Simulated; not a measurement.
# CdS2O2: from a guess to a relaxed structure, part 3 of 3

The task: take a trial cell of CdS2O2 to zero force and stress.

DFT PBE, scalar-relativistic, plane waves, PAW. The steps go on from the part before.

## (5) Spin check on a coarse mesh

File input.yaml:

```yaml
crystal:
  lattice:
    - [3.4547696355, 0.0, 0.0]
    - [-1.7273848177, 2.9919182685, 0.0]
    - [0.0, 0.0, 8.7142711631]
  atoms:
    - { symbol: Cd, position: [0.0, 0.0, 0.5] }
    - { symbol: S, position: [0.6666666667, 0.3333333333, 0.756461532] }
    - { symbol: S, position: [0.3333333333, 0.6666666667, 0.243538468] }
    - { symbol: O, position: [0.6666666667, 0.3333333333, 0.1945676205], spin: 1.0 }
    - { symbol: O, position: [0.3333333333, 0.6666666667, 0.8054323795], spin: 1.0 }
basis:
  ecutwfc: 420
kpoints:
  mp_grid: { grid: [6, 6, 2] }
hamiltonian:
  xc: pbe
scf:
  occupations: { method: gaussian, width: 0.1 }
  lower_state_search: "off"
output:
  forces: true
  stress: true
  eigenvalues: true
  populations: true
magnetization:
  spin_polarized: true
```

Command:

```console
$ dft run input.yaml --threads 1 --pin off --max-ram 2560MiB --backend cpu --events-out ev --progress --plain --runs-dir out
```

Log (excerpt; [...] marks lines left out):

```text
[...]
SCF converged after 18 iterations
Magnetization: -0.0000 μB (22.0000 up, 22.0000 down)
Absolute magnetization: 0.0000 μB (∫|ρ↑−ρ↓|, with the PAW one-centre terms)
Spin contamination: 0.0000 ħ² per cell (⟨S²⟩ above its minimum at these occupations)
[...]
        0.000000      -0.076193       0.000000
        0.000000       0.000000       0.315491
  P = ⅓ Tr σ = 0.0544 GPa (0.544 kbar)
--- Band table (eV; the first three rows and the last of 28) ---
[... band rows left out ...]
[...]
--- Löwdin populations: 5 sites ---
  site symbol       q [e]    m [muB]
     0     Cd     19.3097     0.0000
     1      S      5.6579    -0.0000
     2      S      5.6579    -0.0000
     3      O      6.5002    -0.0000
     4      O      6.5002    -0.0000
  spilling = 0.008502 (of n_electrons = 44.000000)
```

Wall time 14 s (1 thread of Intel Xeon at 2.50GHz (Skylake/Cascade Lake), shared host); peak memory 0.4 GiB.

Per atom:

```
atom  Löwdin electrons
 Cd1             19.31
  S2              5.66
  S3              5.66
  O4              6.50
  O5              6.50
```

The Löwdin counts miss 0.37 of the 44 electrons, which the atomic orbitals do not span, so they are no charges.

The same cell is solved with trial moments on O. The largest site moment that stays is 0.00 μB and the cell's total 0.00 μB. The workflow keeps spin only above 0.25 μB on a site, so the next run goes without spin.

## (6) Full relaxation

The end of the coarse run is made exact in the group found at a tolerance of 0.06 Å and reduced to its primitive cell.

File input.yaml:

```yaml
crystal:
  lattice:
    - [3.4547696355, 0.0, 0.0]
    - [-1.7273848177, 2.9919182685, 0.0]
    - [0.0, 0.0, 8.7142711631]
  atoms:
    - { symbol: Cd, position: [0.0, 0.0, 0.5] }
    - { symbol: S, position: [0.6666666667, 0.3333333333, 0.756461532] }
    - { symbol: S, position: [0.3333333333, 0.6666666667, 0.243538468] }
    - { symbol: O, position: [0.6666666667, 0.3333333333, 0.1945676205] }
    - { symbol: O, position: [0.3333333333, 0.6666666667, 0.8054323795] }
basis:
  ecutwfc: 420
kpoints:
  mp_grid: { grid: [12, 12, 6] }
hamiltonian:
  xc: pbe
scf:
  occupations: { method: gaussian, width: 0.1 }
output:
  forces: true
  stress: true
  eigenvalues: true
relax:
  adjacent_minimum: "off"
  f_tol: 0.01
  max_steps: 80
  cell: { stress_tol: 0.05 }
```

Command:

```console
$ dft run input.yaml --threads 1 --pin off --max-ram 2560MiB --backend cpu --events-out ev --progress --plain --runs-dir out
```

Log:

```text
Warning: RAYON_NUM_THREADS=1 ignored (pool sized by the plan → 1); use --threads N
[... 10 set-up lines as earlier in the session ...]
Crystal: 5 atoms, lattice volume = 90.074 Å³
Basis set: ecut = 420 eV, 1757 PW (Γ), exchange–correlation on 48×48×120 points (8 copies of the dense FFT grid, shifted against one another)
Bands: 27, of which v1, the nominal top of the filled ones, is band 22 counted from 1 (21 counted from 0)
[... 1 set-up line as earlier in the session ...]
Space group: P-3m1 (ITA 164), of the structure as read, at distance tolerance 4.5e-5 Å
k-points: 100 of 864
[... 10 set-up lines as earlier in the session ...]
SCF iter   1: F=—  HF=-11185.864484 eV  |F-HF|=—  |Δ(HF+E_count)|=         —  Δρ=5.83e-3  dr2=2.92e-2  ethr=1.77e-3  ⟨swp⟩=5.2  Hψ=11157  notcnv=0
preconditioner: auto → LDOS  [metal: Δε(μ)=0.010 eV  Ē_g=9.887 eV  σ=0.100 eV  W_gap=0.06  n_scr=24 (ndim 8)  ℏωp=23.5 eV  f_vac=0.123  D(μ)=3.51/eV (n_scr^D=36)  β→1.0]
SCF iter   2: F=—  HF=-11185.861647 eV  |F-HF|=—  |Δ(HF+E_count)|=   2.84e-3  Δρ=1.64e-3  dr2=2.31e-3  ethr=6.64e-5  ⟨swp⟩=2.5  Hψ=5267  notcnv=0
SCF iter   3: F=—  HF=-11185.861377 eV  |F-HF|=—  |Δ(HF+E_count)|=   2.70e-4  Δρ=8.74e-4  dr2=1.37e-3  ethr=5.24e-6  ⟨swp⟩=2.0  Hψ=4264  notcnv=0
SCF iter   4: F=—  HF=-11185.861165 eV  |F-HF|=—  |Δ(HF+E_count)|=   2.12e-4  Δρ=3.05e-4  dr2=1.37e-4  ethr=3.12e-6  ⟨swp⟩=2.6  Hψ=3743  notcnv=0
SCF iter   5: F=—  HF=-11185.861149 eV  |F-HF|=—  |Δ(HF+E_count)|=   1.55e-5  Δρ=8.73e-5  dr2=7.84e-6  ethr=3.12e-7  ⟨swp⟩=2.3  Hψ=3334  notcnv=0
SCF iter   6: F=—  HF=-11185.861077 eV  |F-HF|=—  |Δ(HF+E_count)|=   7.28e-5  Δρ=2.20e-5  dr2=4.48e-7  ethr=1.78e-8  ⟨swp⟩=2.0  Hψ=4697  notcnv=0
SCF iter   7: F=-11185.861077 eV  HF=-11185.861077 eV  |F-HF|=2.19e-8  |Δ(HF+E_count)|=   9.73e-8  Δρ=4.89e-6  dr2=1.63e-8  ethr=2.27e-10  ⟨swp⟩=6.0  Hψ=10761  notcnv=0
SCF 1 converged in 7 iterations: F = -11185.861077 eV  dr2 = 1.63e-8
relax step   1: F+E_penalty+E_count = -11185.86107672 eV  Δ(F+E_penalty+E_count) = +0.000e0 eV  max|allowed force component| = 5.755e-2 eV/Å  Δτ_max = 0.0000 Å  P = -0.091 GPa  Ω = 90.074 Å³  (7 SCF iters, dr2 threshold 1.00e-7 eV, accepted)
Crystal: 5 atoms, lattice volume = 90.729 Å³
Basis set: ecut = 420 eV, 1763 PW (Γ), exchange–correlation on 48×48×120 points (8 copies of the dense FFT grid, shifted against one another)
[... 2 set-up lines as earlier in the session ...]
iter 1 solved again at ethr=2.88e-4 eV; its pass at ethr=3.10e-3 eV (dr2=1.27e-1 eV) is discarded
SCF iter   1: F=—  HF=-11185.885294 eV  |F-HF|=—  |Δ(HF+E_count)|=         —  Δρ=1.17e-2  dr2=1.26e-1  ethr=2.88e-4  ⟨swp⟩=1.0  Hψ=11523  notcnv=0
preconditioner: auto → LDOS  [metal: Δε(μ)=0.007 eV  Ē_g=9.898 eV  σ=0.100 eV  W_gap=0.04  n_scr=24 (ndim 8)  ℏωp=23.4 eV  f_vac=0.137  D(μ)=3.66/eV (n_scr^D=36)  β→1.0]
SCF iter   2: F=—  HF=-11185.873182 eV  |F-HF|=—  |Δ(HF+E_count)|=   1.21e-2  Δρ=6.41e-3  dr2=4.29e-2  ethr=2.86e-4  ⟨swp⟩=2.0  Hψ=4101  notcnv=0
SCF iter   3: F=—  HF=-11185.863275 eV  |F-HF|=—  |Δ(HF+E_count)|=   9.91e-3  Δρ=9.76e-4  dr2=2.06e-3  ethr=9.76e-5  ⟨swp⟩=2.0  Hψ=4358  notcnv=0
SCF iter   4: F=—  HF=-11185.863025 eV  |F-HF|=—  |Δ(HF+E_count)|=   2.51e-4  Δρ=3.66e-4  dr2=2.26e-4  ethr=4.68e-6  ⟨swp⟩=2.2  Hψ=3325  notcnv=0
SCF iter   5: F=—  HF=-11185.863004 eV  |F-HF|=—  |Δ(HF+E_count)|=   2.08e-5  Δρ=1.49e-4  dr2=2.25e-5  ethr=5.15e-7  ⟨swp⟩=2.5  Hψ=4038  notcnv=0
SCF iter   6: F=—  HF=-11185.862979 eV  |F-HF|=—  |Δ(HF+E_count)|=   2.50e-5  Δρ=6.80e-5  dr2=3.62e-6  ethr=5.12e-8  ⟨swp⟩=2.0  Hψ=4767  notcnv=0
SCF iter   7: F=-11185.862978 eV  HF=-11185.862978 eV  |F-HF|=4.29e-9  |Δ(HF+E_count)|=   6.95e-7  Δρ=1.02e-5  dr2=1.01e-7  ethr=4.70e-10  ⟨swp⟩=4.9  Hψ=11601  notcnv=0
SCF 2 converged in 7 iterations: F = -11185.862978 eV  dr2 = 1.01e-7
relax step   2: F+E_penalty+E_count = -11185.86297844 eV  Δ(F+E_penalty+E_count) = -1.902e-3 eV  max|allowed force component| = 6.441e-2 eV/Å  Δτ_max = 0.0502 Å  P = +0.116 GPa  Ω = 90.729 Å³  energy of the carried Pulay correction = -1.105e-3 eV  (7 SCF iters, dr2 threshold 2.07e-7 eV, accepted)
Crystal: 5 atoms, lattice volume = 91.100 Å³
iter 1 solved again at ethr=6.09e-4 eV; its pass at ethr=3.10e-3 eV (dr2=2.68e-1 eV) is discarded
SCF iter   1: F=—  HF=-11185.914532 eV  |F-HF|=—  |Δ(HF+E_count)|=         —  Δρ=1.77e-2  dr2=2.65e-1  ethr=6.09e-4  ⟨swp⟩=1.0  Hψ=12089  notcnv=0
preconditioner: auto → LDOS  [metal: Δε(μ)=0.009 eV  Ē_g=9.956 eV  σ=0.100 eV  W_gap=0.05  n_scr=24 (ndim 8)  ℏωp=23.3 eV  f_vac=0.158  D(μ)=3.43/eV (n_scr^D=36)  β→1.0]
SCF iter   2: F=—  HF=-11185.898171 eV  |F-HF|=—  |Δ(HF+E_count)|=   1.64e-2  Δρ=1.04e-2  dr2=1.57e-1  ethr=6.02e-4  ⟨swp⟩=2.6  Hψ=4308  notcnv=0
SCF iter   3: F=—  HF=-11185.865390 eV  |F-HF|=—  |Δ(HF+E_count)|=   3.28e-2  Δρ=1.32e-3  dr2=2.42e-3  ethr=3.57e-4  ⟨swp⟩=2.0  Hψ=4577  notcnv=0  defer=26
SCF iter   4: F=—  HF=-11185.865143 eV  |F-HF|=—  |Δ(HF+E_count)|=   2.48e-4  Δρ=3.88e-4  dr2=2.39e-4  ethr=5.51e-6  ⟨swp⟩=2.0  Hψ=3730  notcnv=0  defer=26
SCF iter   5: F=—  HF=-11185.865089 eV  |F-HF|=—  |Δ(HF+E_count)|=   5.39e-5  Δρ=1.83e-4  dr2=3.75e-5  ethr=5.43e-7  ⟨swp⟩=2.4  Hψ=4547  notcnv=0  defer=26
SCF iter   6: F=—  HF=-11185.865085 eV  |F-HF|=—  |Δ(HF+E_count)|=   3.47e-6  Δρ=9.54e-5  dr2=7.78e-6  ethr=8.52e-8  ⟨swp⟩=2.0  Hψ=4683  notcnv=0  defer=26
SCF iter   7: F=-11185.865083 eV  HF=-11185.865083 eV  |F-HF|=7.62e-8  |Δ(HF+E_count)|=   1.69e-6  Δρ=1.42e-5  dr2=1.96e-7  ethr=5.89e-10  ⟨swp⟩=5.3  Hψ=12845  notcnv=0
SCF 3 converged in 7 iterations: F = -11185.865083 eV  dr2 = 1.96e-7
relax step   3: F+E_penalty+E_count = -11185.86508339 eV  Δ(F+E_penalty+E_count) = -2.105e-3 eV  max|allowed force component| = 4.997e-2 eV/Å  Δτ_max = 0.0788 Å  P = +0.813 GPa  Ω = 91.100 Å³  energy of the carried Pulay correction = -1.727e-3 eV  (7 SCF iters, dr2 threshold 2.59e-7 eV, accepted)
[... 12 lines left out ...]
relax step   4: F+E_penalty+E_count = -11185.86635603 eV  Δ(F+E_penalty+E_count) = -1.273e-3 eV  max|allowed force component| = 5.355e-2 eV/Å  Δτ_max = 0.0763 Å  P = +0.409 GPa  Ω = 92.880 Å³  energy of the carried Pulay correction = -4.679e-3 eV  (7 SCF iters, dr2 threshold 5.00e-7 eV, accepted)
[... 11 lines left out ...]
relax step   5: F+E_penalty+E_count = -11185.86755597 eV  Δ(F+E_penalty+E_count) = -1.200e-3 eV  max|allowed force component| = 1.704e-2 eV/Å  Δτ_max = 0.0251 Å  P = -0.210 GPa  Ω = 92.996 Å³  energy of the carried Pulay correction = -4.869e-3 eV  (7 SCF iters, dr2 threshold 5.00e-7 eV, accepted)
[... 10 lines left out ...]
relax step   6: F+E_penalty+E_count = -11185.87017638 eV  Δ(F+E_penalty+E_count) = -2.620e-3 eV  max|allowed force component| = 1.917e-2 eV/Å  Δτ_max = 0.0057 Å  P = +0.013 GPa  Ω = 92.125 Å³  energy of the carried Pulay correction = -3.434e-3 eV  (6 SCF iters, dr2 threshold 2.52e-7 eV, accepted)
[... 11 lines left out ...]
relax step   7: F+E_penalty+E_count = -11185.87158283 eV  Δ(F+E_penalty+E_count) = -1.406e-3 eV  max|allowed force component| = 1.465e-2 eV/Å  Δτ_max = 0.0156 Å  P = +0.015 GPa  Ω = 91.504 Å³  energy of the carried Pulay correction = -2.403e-3 eV  (7 SCF iters, dr2 threshold 2.30e-8 eV, accepted)
[... 11 lines left out ...]
relax step   8: F+E_penalty+E_count = -11185.87207013 eV  Δ(F+E_penalty+E_count) = -4.873e-4 eV  max|allowed force component| = 7.182e-4 eV/Å  Δτ_max = 0.0073 Å  P = +0.003 GPa  Ω = 91.250 Å³  energy of the carried Pulay correction = -1.979e-3 eV  (7 SCF iters, dr2 threshold 1.34e-8 eV, accepted)
Initial wavefunctions: pseudopotential atomic-orbital guess (no wavefunctions were taken with the density)
iter 1 solved again at ethr=6.42e-8 eV; its pass at ethr=3.10e-3 eV (dr2=2.82e-5 eV) is discarded
SCF iter   1: F=—  HF=-11185.873663 eV  |F-HF|=—  |Δ(HF+E_count)|=         —  Δρ=1.30e-4  dr2=1.96e-6  ethr=6.42e-8  ⟨swp⟩=4.0  Hψ=19872  notcnv=0
preconditioner: auto → LDOS  [metal: Δε(μ)=0.007 eV  Ē_g=9.920 eV  σ=0.100 eV  W_gap=0.04  n_scr=24 (ndim 8)  ℏωp=23.3 eV  f_vac=0.158  D(μ)=3.78/eV (n_scr^D=36)  β→1.0]
SCF iter   2: F=—  HF=-11185.873699 eV  |F-HF|=—  |Δ(HF+E_count)|=   3.69e-5  Δρ=2.25e-5  dr2=2.49e-7  ethr=4.46e-9  ⟨swp⟩=2.0  Hψ=4530  notcnv=0
SCF iter   3: F=—  HF=-11185.873699 eV  |F-HF|=—  |Δ(HF+E_count)|=   2.95e-8  Δρ=8.75e-6  dr2=5.09e-8  ethr=5.67e-10  ⟨swp⟩=2.0  Hψ=4779  notcnv=0
SCF iter   4: F=—  HF=-11185.873699 eV  |F-HF|=—  |Δ(HF+E_count)|=   9.18e-9  Δρ=2.48e-6  dr2=4.45e-9  ethr=1.16e-10  ⟨swp⟩=2.0  Hψ=4710  notcnv=0
SCF iter   5: F=—  HF=-11185.873699 eV  |F-HF|=—  |Δ(HF+E_count)|=  3.07e-10  Δρ=8.78e-7  dr2=8.96e-10  ethr=1.01e-11  ⟨swp⟩=3.0  Hψ=5344  notcnv=0
SCF iter   6: F=—  HF=-11185.873699 eV  |F-HF|=—  |Δ(HF+E_count)|=  3.64e-12  Δρ=3.57e-7  dr2=1.31e-10  ethr=2.04e-12  ⟨swp⟩=1.2  Hψ=2847  notcnv=0
SCF iter   7: F=-11185.873699 eV  HF=-11185.873699 eV  |F-HF|=1.82e-12  |Δ(HF+E_count)|=  1.82e-11  Δρ=8.09e-8  dr2=8.92e-12  ethr=1.00e-12  ⟨swp⟩=4.2  Hψ=9234  notcnv=0
SCF 9 converged in 7 iterations: F = -11185.873699 eV  dr2 = 8.92e-12
relax step   9: F+E_penalty+E_count = -11185.87369938 eV  Δ(F+E_penalty+E_count) = -1.629e-3 eV  max|allowed force component| = 1.119e-3 eV/Å  Δτ_max = 0.0000 Å  P = +0.039 GPa  Ω = 91.250 Å³  stress off target by 4.51e-2 GPa  SCF on the basis re-selected at this cell (its energy is not comparable with the rows above)  (7 SCF iters)
basis re-selected at this cell: Δ(F+E_penalty+E_count) = -1.629e-3 eV, ΔP = +0.036 GPa vs the last step (what re-selecting the basis moved, of the pressure what is left beyond the Pulay correction that the steps carried, after the strain that the cell walked since its last selection, with what the two solves' SCF thresholds leave and, on support functions, any second-order correction that the steps lacked; it is no measure of the basis error at this ecutwfc). This SCF's stress stands 4.51e-2 GPa from its target on what of the cell is left free (relax.cell.stress_tol is 5.00e-2 GPa) and its largest allowed force component is 1.12e-3 eV/Å (relax.f_tol is 1.00e-2 eV/Å): within both
SCF converged after 7 iterations
Free energy (F): -11185.873699 eV
Harris-Foulkes:  -11185.873699 eV  (|F-HF|=1.82e-12)
Internal energy: -11185.854816 eV  (E = F + TS)
E sigma→0 (E₀):  -11185.864258 eV
Entropy (-TS):   -0.018884 eV (-3.777 meV/atom)
Fermi energy:    6.513716 eV
--- Per-component energies (eV) ---
  E_band       = -584.510062
  E_kinetic    = 1052.999902
  E_local      = -6260.797970  (includes V_loc(G=0)·N_el)
  E_nonlocal   = 188.799283
  E_hartree    = 2815.114474
  E_xc         = -513.078471
  E_vxc        = -577.540492  (∫ρ·V_xc dr)
  E_paw        = -5596.436762  (= ΣΔE_a)
  E_vpaw       = -618.204197  (= ΣTr[D̂ρ^β])
  E_aug_tail   = 0.004476  (compensation charges beyond the density's cutoff)
  E_ewald      = -2872.459747
  E_smearing   = -0.018884  (= −TS)
  E_closure    = -0.000000  (closes the sum)
  Σ components = -11185.873699   (vs F -11185.873699, Δ=0.00e0)
--- Forces (eV/Å), atoms counted from 1 ---
  atom   1  Cd     0.00000000     0.00000000     0.00000000
  atom   2  S      0.00000000    -0.00000000    -0.00074562
  atom   3  S     -0.00000000     0.00000000     0.00074562
  atom   4  O      0.00000000    -0.00000000    -0.00111885
  atom   5  O     -0.00000000     0.00000000     0.00111885
  max |Σ_I F_I| component: 1.67e-16 eV/Å
--- Stress (GPa, compression-positive) ---
        0.045063       0.000000      -0.000000
        0.000000       0.045063       0.000000
       -0.000000       0.000000       0.026952
  P = ⅓ Tr σ = 0.0390 GPa (0.390 kbar)
--- Band table (eV; the first three rows and the last of 100) ---
  k-point 0: bands = ["-96.0828", "-57.1510", "-57.1510", "-57.1383", "-13.3031", "-13.2626", "-5.0896", "-4.7518", "-2.2308", "-2.1564", "-2.1564", "-1.9349", "-1.9349", "0.5287", "1.0681", "1.0681", "1.0953", "1.0953", "1.9401", "4.0571", "5.6884", "6.5661", "6.5661", "6.8242", "6.8242", "8.0185", "12.8640"]
  k-point 1: bands = ["-96.0828", "-57.1510", "-57.1510", "-57.1383", "-13.3005", "-13.2653", "-5.0910", "-4.7499", "-2.2308", "-2.1564", "-2.1564", "-1.9349", "-1.9349", "0.5622", "1.0647", "1.0647", "1.0989", "1.0989", "1.8563", "4.1170", "5.6992", "6.5691", "6.5691", "6.8210", "6.8210", "8.0445", "12.4820"]
  k-point 2: bands = ["-96.0828", "-57.1510", "-57.1510", "-57.1383", "-13.2933", "-13.2725", "-5.0937", "-4.7462", "-2.2307", "-2.1564", "-2.1564", "-1.9349", "-1.9349", "0.6405", "1.0595", "1.0595", "1.1043", "1.1043", "1.6864", "4.2259", "5.7221", "6.5753", "6.5753", "6.8143", "6.8143", "8.1019", "12.0083"]
  k-point 99: bands = ["-96.0826", "-57.1549", "-57.1549", "-57.1377", "-12.2433", "-12.2433", "-7.2370", "-7.2370", "-2.2145", "-2.0987", "-2.0987", "-2.0070", "-2.0070", "-1.1358", "-0.9005", "2.5210", "2.5210", "3.0351", "3.0351", "5.5785", "5.8850", "5.8850", "6.5740", "6.5740", "7.7253", "10.5088", "10.5088"]
--- Relaxed structure (8 steps of the walk, 8 accepted, 1 SCFs on fresh bases) ---
  F+E_penalty+E_count = -11185.87369938 eV   max|allowed force component| = 1.119e-3 eV/Å   (the final SCF, on the basis selected at the relaxed cell)
  cell:  # Å, volume = 91.2505 Å³
    - [3.5053479227964783, -2.929010093577241e-11, 2.4936503872812375e-32]
    - [-1.7526739613728732, 3.0357203502594086, -2.3437468868458323e-32]
    - [6.289955034220651e-32, -3.194897795159696e-32, 8.575161175135602]
  atoms:
    - { symbol: Cd, position: [-1.622106840631311e-33, -1.5792370332932613e-33, 0.49999999999999994] }
    - { symbol: S, position: [0.6666666666666666, 0.33333333333333337, 0.7395096871471895] }
    - { symbol: S, position: [0.3333333333333333, 0.6666666666666666, 0.26049031285281044] }
    - { symbol: O, position: [0.6666666666666666, 0.33333333333333337, 0.2121299206850387] }
    - { symbol: O, position: [0.3333333333333333, 0.6666666666666666, 0.7878700793149611] }
```

Run time: 3.6 min. Hardware: 1 thread of Intel Xeon at 2.50GHz (Skylake/Cascade Lake), shared host; peak memory 0.52 GiB.

The steps of the relaxation:

| step | E - E(step 1) (eV/cell) | largest force component (eV/Å) | pressure (GPa) | volume (Å³) |
| --- | --- | --- | --- | --- |
| 1 | 0.0000 | 0.0575 | -0.09 | 90.07 |
| 2 | -0.0019 | 0.0644 | 0.12 | 90.73 |
| 3 | -0.0040 | 0.0500 | 0.81 | 91.10 |
| 4 | -0.0053 | 0.0535 | 0.41 | 92.88 |
| 5 | -0.0065 | 0.0170 | -0.21 | 93.00 |
| 6 | -0.0091 | 0.0192 | 0.01 | 92.12 |
| 7 | -0.0105 | 0.0147 | 0.01 | 91.50 |
| 8 | -0.0110 | 0.0007 | 0.00 | 91.25 |
| 9 | -0.0126 | 0.0011 | 0.04 | 91.25 |

Step 1 is the start. Step 9 repeats the geometry before it on a plane-wave basis chosen anew for that cell, so its energy need not be comparable with the rows above.

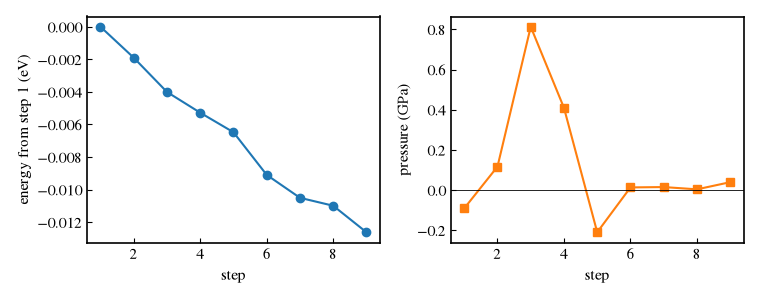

Energy and pressure along the relaxation.

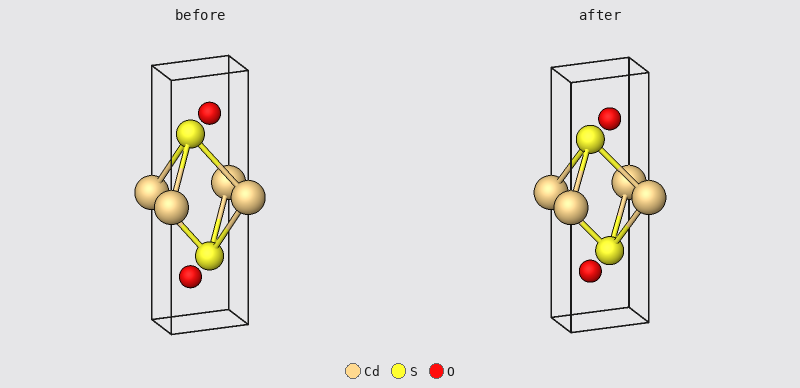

Before and after, at one scale.

|  | before | after | change |
| --- | --- | --- | --- |
| a (Å) | 3.455 | 3.505 | +1.5 % |
| b (Å) | 3.455 | 3.505 | +1.5 % |
| c (Å) | 8.714 | 8.575 | -1.6 % |
| volume (Å³/atom) | 18.01 | 18.25 | +1.3 % |
| shortest distance (Å) | 2.040 | 2.066 | +1.3 % |
| space group (0.01 Å) | P-3m1 | P-3m1 | same |

The run keeps the 12 symmetry operations of the start, so it could not have lowered the symmetry.

## (7) Summary of results

What follows sums up all 3 parts. Changes of volume or cell count from the first structure of part 1.

```
                                                              quantity                                                                       value
                                symmetry at the end (tolerance 0.05 Å)                                                 space group P-3m1 (No. 164)
                                                     conventional cell  a = 3.505 Å, b = 3.505 Å, c = 8.575 Å, α = 90.00°, β = 90.00°, γ = 120.00°
                                                                volume                                                               18.25 Å³/atom
energy over the elements (uncorrected; H, N, O, F and Cl as molecules)                                                               +0.53 eV/atom
                                                       gap on the mesh                                                                none (metal)
```

**Reading.** The space group P-3m1 (No. 164) is kept, and the volume per atom grows by 7.1 % from the first guess. With a positive formation energy it can't be a ground state. No finished test with a distortion of lower symmetry is shown, so the end may be a saddle point. Some metallic runs here have no spin polarisation while others do; where cell and settings agree, the difference is what magnetism gains. Layers here are held mostly by dispersion, which this level lacks, so their spacing and the stiffness across them are unreliable there. Other magnetic orders were not searched.
